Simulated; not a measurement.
# Electron bands of MoTe₂, by element

MoTe₂ in the hexagonal space group P6₃/mmc, a = 3.518 Å and c = 13.974 Å. A PBE calculation with spin–orbit coupling by the program (a plane-wave cutoff of 280 eV and 12 × 12 × 4 k-points). The size of the dots shows how much of each state lies on each element, as shares of the weight projected on atoms.

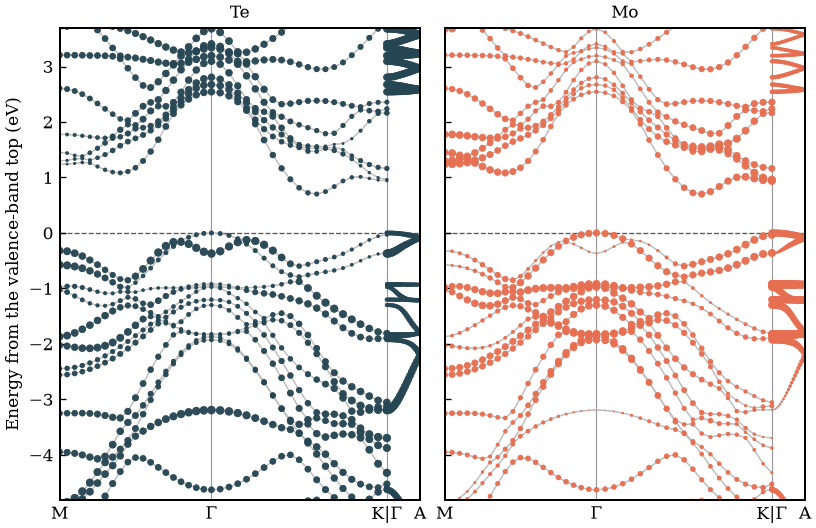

At the valence-band top, at Γ, 68 % of the weight lies on Mo and 32 % on Te. At the conduction-band bottom, between K and Γ (about 40 % of the way from K), 66 % of the weight lies on Mo and 34 % on Te. Along this path the valence-band top lies at Γ and the conduction-band bottom between K and Γ (about 40 % of the way from K). The gap between them is 0.70 eV and indirect; the smallest vertical gap is 0.97 eV, at K. Another maximum, between Γ and A (about 15 % of the way from Γ), lies only 1 meV lower. PBE as a rule gives too small a gap, so the measured one is probably larger.

Run time: 53 s on 4 threads of Intel Xeon 6975P-C (Granite Rapids), shared host (SCF and bands, PBE, spin-orbit, Te2Mo, 6 atoms, k-mesh 12×12×4, cutoff 280 eV).
